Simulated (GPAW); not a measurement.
## Core-hole calculation of the In K edge in InCl (Cmcm)

What does one-electron theory with a core hole give for the In K edge of InCl (Cmcm)?

Program: GPAW 26.7.0. Level of theory: X-ray absorption from dipole matrix elements to empty bands, plane-wave PAW LDA. Results are calculated unless marked as measured.

### Step 1. Starting point

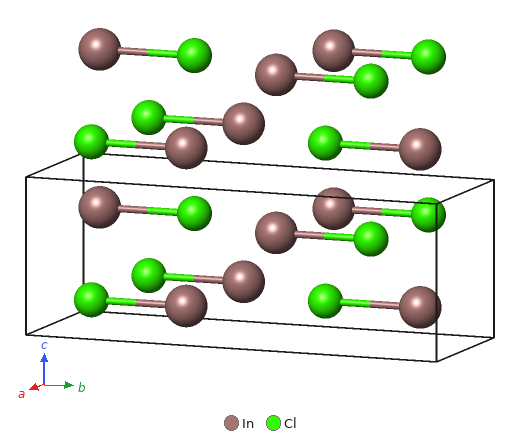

The starting structure, seen slightly off an axis (indium brown, chlorine green). 1×1×2 cells are drawn. This picture shows the conventional cell, with its axes. Some periodic images of atoms are drawn too.

### Step 2. Ground state of the crystal

A plain self-consistent run shows whether there is a gap, which decides the set-up of the core-hole run.

File scf.py:

```python
import numpy as np
from ase import Atoms
from ase.parallel import parprint, paropen
from gpaw import GPAW, PW, FermiDirac, Mixer, MixerDif, setup_paths
from gpaw.test import gen
setup_paths.insert(0, '.')
gen('In', name='nch1s', xcname='LDA', corehole=(1, 0, 0), write_xml=True)
from gpaw.mpi import world
world.barrier()

atoms = Atoms('In2Cl2',
    cell=[[2.16343599, -6.10763665, 0],
     [2.16343599, 6.10763665, 0],
     [0, 0, 4.43369647]],
    scaled_positions=[[0.60969874, 0.39030126, 0.25],
     [0.39030126, 0.60969874, 0.75],
     [0.1595731, 0.8404269, 0.75],
     [0.8404269, 0.1595731, 0.25]],
    pbc=True)
atoms.calc = calc = GPAW(legacy_gpaw=True, mode=PW(430), xc='LDA', setups={0: 'nch1s'},
    kpts={'size': (6, 6, 6), 'gamma': True}, occupations=FermiDirac(0.05),
    charge=0, mixer=Mixer(0.1, 5, 50), maxiter=150,
    convergence={'density': 0.0001}, txt='scf.txt')
energy = atoms.get_potential_energy() + calc.get_reference_energy()
ef = calc.get_fermi_level()
out = dict(energy=energy, fermi=ef, forces=atoms.get_forces().tolist())
parprint(f'all-electron energy {energy:.4f} eV, Fermi level {ef:.4f} eV')
ev = np.array([[calc.get_eigenvalues(k, s) for k in range(len(calc.get_ibz_k_points()))] for s in range(calc.get_number_of_spins())])
out['homo'], out['lumo'], out['counts'] = ev[ev < ef].max(), ev[ev > ef].min(), sorted(set((ev < ef).sum((0, 2)).tolist()))
out['filled'] = (ev[:, 0] < ef).sum(1).tolist()
import json
with paropen('out.json', 'w') as f:
    json.dump(out, f)
```

The run is started by

```bash
> OMP_NUM_THREADS=1 mpirun -n 4 gpaw python scf.py
```

Numbers of over 12 decimals in the logs are rounded to 6 here.

The log of the run:

```text
Input parameters:
  convergence: {density: 0.0001}
  kpts: {gamma: True,
         size: (6, 6, 6)}
  maxiter: 150
  mixer: {backend: pulay,
          beta: 0.1,
          method: separate,
          nmaxold: 5,
          weight: 50}
  mode: {ecut: 430.0,
         name: pw}
  occupations: {fixmagmom: False,
                name: fermi-dirac,
                width: 0.05}
  setups: {0: nch1s}

Initialize ...

[... PAW data sets ...]

Reference energy: -344706.840110  # eV

Spin-paired calculation

[... convergence settings ...]
Symmetries present (total): 2
  [... symmetry matrices ...]

216 k-points: 6 x 6 x 6 Monkhorst-Pack grid + [1/12,1/12,1/12]
68 k-points in the irreducible part of the Brillouin zone
       k-points in crystal coordinates                weights
   0:     0.00000000    0.00000000    0.00000000          1/216
   1:     0.00000000    0.00000000    0.16666667          2/216
   2:     0.00000000    0.00000000    0.33333333          2/216
   3:     0.00000000    0.00000000    0.50000000          1/216
   4:     0.16666667   -0.16666667   -0.33333333          2/216
   5:     0.16666667   -0.16666667   -0.16666667          2/216
   6:     0.16666667   -0.16666667    0.00000000          2/216
   7:     0.16666667   -0.16666667    0.16666667          2/216
   8:     0.16666667   -0.16666667    0.33333333          2/216
   9:     0.16666667   -0.16666667    0.50000000          2/216
          ...
  67:     0.50000000    0.50000000    0.50000000          1/216

Wave functions: Plane wave expansion
  Cutoff energy: 430.000 eV
  Number of coefficients (min, max): 2350, 2428
  Pulay-stress correction: 0.000000 eV/Ang^3 (de/decut=0.000000)
  Using FFTW library
  Wavefunction extrapolation:
    Improved wavefunction reuse through dual PAW basis

Occupation numbers: Fermi-Dirac:
  width: 0.0500  # eV

Eigensolver
   Davidson(niter=2)

Densities:
  Coarse grid: 32*32*24 grid
  Fine grid: 64*64*48 grid
  Total Charge: 0.000000

Density mixing:
  Method: separate
  Backend: pulay
  Linear mixing parameter: 0.1
  old densities: 5
  Width of damping distribution: 1.1
  Damping of long wavelength oscillations: 50

[... Hamiltonian set-up ...]
Number of atoms: 4
Number of atomic orbitals: 26
Number of bands in calculation: 26
Number of valence electrons: 40
Bands to converge: occupied

... initialized

Initializing position-dependent things.

Density initialized from atomic densities
Creating initial wave functions:
  26 bands from LCAO basis set

             Cl

           In

         In

       Cl

Atomic positions and initial magnetic moments

Positions:
   0 In     2.163436   -1.340000    1.108424    ( 0.0000,  0.0000,  0.0000)
   1 In     2.163436    1.340000    3.325272    ( 0.0000,  0.0000,  0.0000)
   2 Cl     2.163436    4.158408    3.325272    ( 0.0000,  0.0000,  0.0000)
   3 Cl     2.163436   -4.158408    1.108424    ( 0.0000,  0.0000,  0.0000)

Unit cell:
           periodic     x           y           z      points  spacing
  1. axis:    yes    2.163436   -6.107637    0.000000    32     0.1275
  2. axis:    yes    2.163436    6.107637    0.000000    32     0.1275
  3. axis:    yes    0.000000    0.000000    4.433696    24     0.1847

  Lengths:   6.479482   6.479482   4.433696
  Angles:   90.000000  90.000000 140.989857

Effective grid spacing dv^(1/3) = 0.1683

iter:   1   -14.527270
iter:   2   -14.374254   -1.88  -1.38
iter:   3   -14.153551   -1.98  -1.47
iter:   4   -14.132629   -2.90  -1.74
iter:   5   -14.127851   -3.40  -2.00
iter:   6   -14.126787c  -3.90  -2.38
iter:   7   -14.126434c  -4.72  -2.82
iter:   8   -14.126584c  -4.42  -3.01
iter:   9   -14.126391c  -5.05  -3.16
iter:  10   -14.126389c  -6.06  -3.61
iter:  11   -14.126390c  -6.82  -3.67
iter:  12   -14.126388c  -6.76  -4.06c
iter:  13   -14.126389c  -6.71  -4.44c
iter:  14   -14.126388c  -7.78c -4.46c

Converged after 14 iterations.

Dipole moment: (-0.000000, -0.000000, -0.000000) |e|*Ang

Energy contributions relative to reference atoms: (reference = -344706.840110)

Kinetic:        +27.699220
Potential:      -28.948040
External:        +0.000000
XC:             -13.342830
Entropy (-ST):   -0.000001
Local:           +0.465263
SIC:             +0.000000
--------------------------
Free energy:    -14.126388
Extrapolated:   -14.126388

Showing only first 2 kpts
 Kpt  Band  Eigenvalues  Occupancy
  0    18      0.38578    2.00000
  0    19      2.16538    2.00000
  0    20      6.57034    0.00000
  0    21      7.28525    0.00000

  1    18      0.77539    2.00000
  1    19      2.21609    2.00000
  1    20      6.23024    0.00000
  1    21      6.79077    0.00000

Fermi level: 3.67942

Gap: 1.087 eV
Transition (v -> c):
  (s=0, k=40, n=19, [0.33, 0.17, 0.00]) -> (s=0, k=66, n=20, [0.50, 0.50, 0.33])
Direct/indirect transitions are different
Direct gap: 1.398 eV
Transition at: (s=0, k=40, n=19, [0.33, 0.17, 0.00])

Forces in eV/Ang:
  0 In    0.00000   -0.14955    0.00000
  1 In    0.00000    0.14955   -0.00000
  2 Cl    0.00000    0.00657    0.00000
  3 Cl    0.00000   -0.00657   -0.00000
Scalar-relativistic atomic LDA calculation for In (Indium, Z=49)
Core hole in 1s state (1s occupation: 2.0)
750 radial gridpoints.
|------------------------------------------------|
|------------------------------------------------|
[... the atom generator's iteration count ...]

Energy contributions:
-------------------------
Kinetic:    +6115.706985
XC:          -154.227029
Potential: -11835.281838
-------------------------
Total:      -5873.801881

state      eigenvalue         ekin         rmax
-----------------------------------------------
1s^2.0 : -1017.581163  1293.631098        0.019
2s^2.0 :  -152.446255   268.061049        0.109
2p^6.0 :  -137.031768   255.000706        0.087
3s^2.0 :   -28.909165    75.654698        0.316
3p^6.0 :   -23.842856    70.276235        0.309
3d^10.0:   -15.913640    63.755979        0.258
4s^2.0 :    -4.386138    20.023956        0.769
4p^6.0 :    -2.868927    16.821852        0.815
4d^10.0:    -0.688051    10.519707        0.931
5s^2.0 :    -0.311406     2.273089        2.145
5p^1.0 :    -0.099218     1.069591        2.831
-----------------------------------------------
(units: Bohr and Hartree)

Generating PAW setup
Kinetic energy of the core from tauc = 6169.397022
Cutoffs:
rc(s)=2.240
rc(p)=2.350
rc(d)=2.170
rc(vbar)=2.230
rc(comp)=2.150
rc(nct)=2.350

Kinetic energy of the core states: 6004.894149
Charge: 0.0
Core electrons: 36.0
Valence electrons: 13.0
Pseudo-core charge: 0.566428
Shape function alpha=2.163
Pseudo-electron charge 6.831912
state    eigenvalue         norm
--------------------------------
5s(2) :    -0.311406     1.087807
*s    :     0.688594
5p(1) :    -0.099218     1.008179
*p    :     0.900782
4d(10):    -0.688051     0.308169
*d    :     0.311949
--------------------------------

Diagonalizing with gridspacing h=0.050

state   all-electron     PAW
-------------------------------
5s:      -0.311406    -0.312130
5p:      -0.099218    -0.099945
4d:      -0.688051    -0.689005
*f:                    0.063553
-------------------------------
all-electron energy -344720.9665 eV, Fermi level 3.6794 eV
```

Wall time 25 s (4 MPI ranks of Arm Neoverse V1, shared host); peak memory 0.22 GiB.

The mesh shows a gap of 1.09 eV, so the hole is first treated in a charged cell, without the excited electron.

### Step 3. Spectrum without a core hole, In atom 1

Without a hole the spectrum is the empty density of states of the right symmetry on the absorber, weighted by matrix elements. It needs only the small cell and serves as the baseline. The data set with a hole of occupation 0 only carries the core orbital.

The absorber has 1 Cl at 2.82 Å and 4 Cl at 3.16 Å (distorted square pyramidal, site symmetry m2m).

File xas.py:

```python
import numpy as np
from ase import Atoms
from ase.parallel import parprint, paropen
from gpaw import GPAW, PW, FermiDirac, Mixer, MixerDif, setup_paths
from gpaw.test import gen
setup_paths.insert(0, '.')
gen('In', name='nch1s', xcname='LDA', corehole=(1, 0, 0), write_xml=True)
from gpaw.mpi import world
world.barrier()

atoms = Atoms('In2Cl2',
    cell=[[2.16343599, -6.10763665, 0],
     [2.16343599, 6.10763665, 0],
     [0, 0, 4.43369647]],
    scaled_positions=[[0.60969874, 0.39030126, 0.25],
     [0.39030126, 0.60969874, 0.75],
     [0.1595731, 0.8404269, 0.75],
     [0.8404269, 0.1595731, 0.25]],
    pbc=True)
atoms.calc = calc = GPAW(legacy_gpaw=True, mode=PW(430), xc='LDA', setups={0: 'nch1s'},
    kpts={'size': (6, 6, 6), 'gamma': True}, occupations=FermiDirac(0.02),
    charge=0, mixer=Mixer(0.1, 5, 50), maxiter=150,
    convergence={'density': 0.0001}, txt='scf.txt')
energy = atoms.get_potential_energy() + calc.get_reference_energy()
ef = calc.get_fermi_level()
out = dict(energy=energy, fermi=ef, forces=atoms.get_forces().tolist())
parprint(f'all-electron energy {energy:.4f} eV, Fermi level {ef:.4f} eV')
ev = np.array([[calc.get_eigenvalues(k, s) for k in range(len(calc.get_ibz_k_points()))] for s in range(calc.get_number_of_spins())])
out['homo'], out['lumo'], out['counts'] = ev[ev < ef].max(), ev[ev > ef].min(), sorted(set((ev < ef).sum((0, 2)).tolist()))
out['filled'] = (ev[:, 0] < ef).sum(1).tolist()

from ase.units import Ha
from gpaw.xas import dipole_matrix_elements
nb = int(calc.get_number_of_electrons() / 2) + 73
top, nb = nb, nb + 8 + nb // 12
nscf = calc.fixed_density(kpts={'size': (3, 3, 3), 'gamma': True}, nbands=nb,
    convergence={'bands': top, 'eigenstates': 1e-5}, maxiter=60, txt='nscf.txt')
cell = atoms.cell.array
ops = [cell.T @ U.T @ np.linalg.inv(cell.T) for U in nscf.wfs.kd.symmetry.op_scc]
filled = [20]  # bands filled in the ground state, by spin
E = np.arange(-25, 34, 0.1)
fwhm = np.interp(E, [4, 25], [7.91, 7.91])
Y, X, zero, highest = 0, 0, 1e9, 1e9
for spin in range(nscf.get_number_of_spins()):
    wfs = nscf.wfs
    A = dipole_matrix_elements(wfs.setups[0])
    eps = np.zeros((wfs.kd.nibzkpts, nb))
    d = np.zeros((3, A.shape[1], wfs.kd.nibzkpts, nb), complex)
    for kpt in wfs.kpt_u:
        if kpt.s == spin and 0 in kpt.P_ani:
            eps[kpt.k] = kpt.eps_n * Ha
            d[:, :, kpt.k] = (kpt.weight * wfs.nspins / 2) ** 0.5 * np.inner(A, kpt.P_ani[0])
    world.sum(eps)
    world.sum(d)
    T = np.einsum('amkn,bmkn->abkn', d, d.conj()).real
    T = sum(np.einsum('ai,ijkn,bj->abkn', R, T, R) for R in ops) / len(ops)
    empty = np.ones_like(eps, bool) & (np.arange(nb) >= filled[spin])
    zero, highest = min(zero, eps[empty].min()), min(highest, eps[:, top - 1].min())
    lines = [(eps, T, empty)] if spin == 0 else lines + [(eps, T, empty)]
for eps, T, empty in lines:
    f = np.einsum('aakn->akn', T).reshape(3, -1)
    x = eps.ravel() - zero
    w = np.interp(x, E, fwhm) / 2.35482
    g = np.exp(-0.5 * ((E[:, None] - x) / w) ** 2) / (w * (2 * np.pi) ** 0.5)
    Y = Y + (f * empty.ravel()) @ g.T
    X = X + (f * ~empty.ravel()) @ g.T
out.update(E=E.round(2).tolist(), xas=Y.tolist(), xes=X.tolist(), zero=zero, valid=highest - zero, nk=len(eps), nb=nb)
for i in range(0, len(E), 10):
    parprint(f'{E[i]:7.2f}', *(f'{v:10.3e}' for v in Y[:, i]))
import json
with paropen('out.json', 'w') as f:
    json.dump(out, f)
```

The run is started by

```bash
> OMP_NUM_THREADS=1 mpirun -n 4 gpaw python xas.py
```

The log of the run:

```text
Input parameters:
  convergence: {density: 0.0001}
  kpts: {gamma: True,
         size: (6, 6, 6)}
  maxiter: 150
  mixer: {backend: pulay,
          beta: 0.1,
          method: separate,
          nmaxold: 5,
          weight: 50}
  mode: {ecut: 430.0,
         name: pw}
  occupations: {fixmagmom: False,
                name: fermi-dirac,
                width: 0.02}
  setups: {0: nch1s}

Initialize ...

[...]
*d    :     0.311949
--------------------------------

Diagonalizing with gridspacing h=0.050

state   all-electron     PAW
-------------------------------
5s:      -0.311406    -0.312130
5p:      -0.099218    -0.099945
4d:      -0.688051    -0.689005
*f:                    0.063553
-------------------------------
all-electron energy -344720.9665 eV, Fermi level 3.6762 eV
[...]
32.00  1.823e-08  1.464e-08  1.719e-08
  33.00  1.794e-08  1.562e-08  1.737e-08
[key lines of the parts left out:]
Converged after 14 iterations.
Dipole moment: (-0.000000, -0.000000, -0.000000) |e|*Ang
Free energy:    -14.126388
Fermi level: 3.67618
```

The job ended after 39 s (4 MPI ranks; peak memory 0.25 GiB).

The In K spectrum, In atom 1, no core hole (energy from the lowest empty level; intensity scaled to a mean of 1 over the first 20 eV; polarised curves are means over the symmetry-equivalent atoms):

```csv
E (eV),isotropic,ε ∥ x,ε ∥ y,ε ∥ z
-2.0,0.51,0.56,0.44,0.53
-0.5,0.81,0.89,0.71,0.84
1.0,1.10,1.18,1.00,1.13
2.5,1.29,1.33,1.23,1.31
4.0,1.32,1.30,1.33,1.33
5.5,1.21,1.14,1.30,1.21
7.0,1.06,0.97,1.17,1.03
8.5,0.92,0.87,1.01,0.89
10.0,0.85,0.86,0.88,0.81
11.5,0.84,0.89,0.80,0.82
13.0,0.86,0.93,0.78,0.86
14.5,0.88,0.94,0.80,0.91
16.0,0.90,0.93,0.85,0.93
17.5,0.90,0.89,0.91,0.92
19.0,0.89,0.84,0.96,0.88
20.5,0.88,0.81,0.99,0.86
22.0,0.88,0.80,0.98,0.86
23.5,0.88,0.83,0.94,0.87
25.0,0.88,0.87,0.87,0.90
26.5,0.86,0.91,0.78,0.90
28.0,0.84,0.93,0.70,0.89
29.5,0.83,0.94,0.67,0.88
31.0,0.83,0.93,0.70,0.86
```

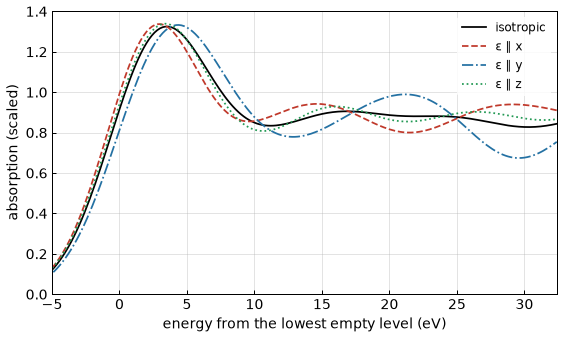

The In K edge, In atom 1, no core hole: main maxima at 3.6 and 16.8 eV.

Main maxima below 29 eV (height): 3.6 eV (1.33) and 16.8 eV (0.91). A K edge sees empty p states on the absorber.

The same matrix elements for filled bands give the In K emission of In atom 1 (ground-state approximation; energy from the lowest empty level, largest value 1):

```csv
E (eV),emission
-24.0,0.00
-22.5,0.00
-21.0,0.01
-19.5,0.01
-18.0,0.02
-16.5,0.02
-15.0,0.03
-13.5,0.05
-12.0,0.11
-10.5,0.24
-9.0,0.44
-7.5,0.69
-6.0,0.91
-4.5,1.00
-3.0,0.92
-1.5,0.71
0.0,0.46
1.5,0.25
3.0,0.12
```

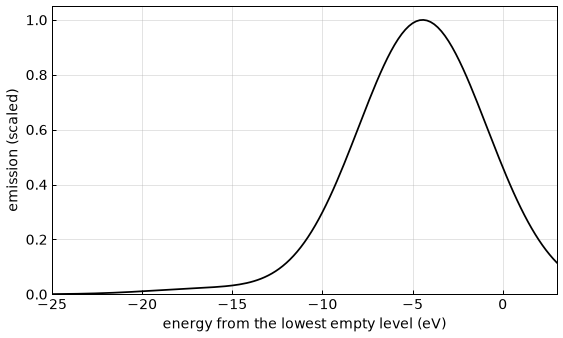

X-ray emission from the filled bands.

Emission maxima: -4.4 eV (1.00).

### Step 4. Supercell without a hole, the energy reference

The photon energy needs a difference of total energies, so the cell and mesh of the coming hole run are first run without a hole.

Changes to scf.py since step 2:

```diff
@@ -10,13 +10,25 @@
 
-atoms = Atoms('In2Cl2',
-    cell=[[2.16343599, -6.10763665, 0],
-     [2.16343599, 6.10763665, 0],
-     [0, 0, 4.43369647]],
-    scaled_positions=[[0.60969874, 0.39030126, 0.25],
-     [0.39030126, 0.60969874, 0.75],
-     [0.1595731, 0.8404269, 0.75],
-     [0.8404269, 0.1595731, 0.25]],
+atoms = Atoms('In8Cl8',
+    cell=[[2.16343599, -6.10763665, 4.43369647],
+     [2.16343599, 6.10763665, 4.43369647],
+     [-8.65374395, 0, 0]],
+    scaled_positions=[[0.23469874, 0.01530126, 0.8125],
+     [0.73469874, 0.51530126, 0.0625],
+     [0.23469874, 0.01530126, 0.3125],
+     [0.73469874, 0.51530126, 0.5625],
+     [0.26530126, 0.48469874, 0.9375],
+     [0.76530126, 0.98469874, 0.1875],
+     [0.26530126, 0.48469874, 0.4375],
+     [0.76530126, 0.98469874, 0.6875],
+     [0.0345731, 0.7154269, 0.9375],
+     [0.5345731, 0.2154269, 0.1875],
+     [0.0345731, 0.7154269, 0.4375],
+     [0.5345731, 0.2154269, 0.6875],
+     [0.4654269, 0.7845731, 0.8125],
+     [0.9654269, 0.2845731, 0.0625],
+     [0.4654269, 0.7845731, 0.3125],
+     [0.9654269, 0.2845731, 0.5625]],
     pbc=True)
 atoms.calc = calc = GPAW(legacy_gpaw=True, mode=PW(430), xc='LDA', setups={0: 'nch1s'},
-    kpts={'size': (6, 6, 6), 'gamma': True}, occupations=FermiDirac(0.05),
+    kpts={'size': (2, 2, 2), 'gamma': True}, occupations=FermiDirac(0.02),
     charge=0, mixer=Mixer(0.1, 5, 50), maxiter=150,
```

The run is started by

```bash
> OMP_NUM_THREADS=1 mpirun -n 4 gpaw python scf.py
```

The log of the run:

```text
Input parameters:
  convergence: {density: 0.0001}
  kpts: {gamma: True,
         size: (2, 2, 2)}
  maxiter: 150
  mixer: {backend: pulay,
          beta: 0.1,
          method: separate,
          nmaxold: 5,
          weight: 50}
  mode: {ecut: 430.0,
         name: pw}
  occupations: {fixmagmom: False,
                name: fermi-dirac,
                width: 0.02}
  setups: {0: nch1s}

Initialize ...

[...]
*s    :     0.688594
5p(1) :    -0.099218     1.008179
*p    :     0.900782
4d(10):    -0.688051     0.308169
*d    :     0.311949
--------------------------------

Diagonalizing with gridspacing h=0.050

state   all-electron     PAW
-------------------------------
5s:      -0.311406    -0.312130
5p:      -0.099218    -0.099945
4d:      -0.688051    -0.689005
*f:                    0.063553
-------------------------------
all-electron energy -1378883.8621 eV, Fermi level 3.8538 eV
[key lines of the parts left out:]
Converged after 14 iterations.
Dipole moment: (0.000000, 0.000000, 0.000000) |e|*Ang
Free energy:    -56.501633
Fermi level: 3.85380
```

Wall time 62 s (4 MPI ranks); peak memory 0.39 GiB.

Reference energy: -1378883.862 eV with the cores included.

(Continued in part 2 of 3.)

[Banner, clock and machine lines of the logs are left out without a mark of their own.]

[Logs are printed without paths, hosts, clocks, repeated set-up lines and the standing remarks that a program may print on its own settings, such as how far it seeks lower states.]

[Hosts, paths, dates, database ids (printed as entryN), source tags and the programs' standing remarks are cut or masked in the printed files.]

[Lists of maxima count a maximum above −3 eV only where it reaches 4 % of the highest in the window and stands out from its surroundings by 2 % of it (1.5 % where it reaches 55 %); shoulders and weaker maxima are passed over, and of the rest the first, up to two pre-edge ones and the few strongest are named.]
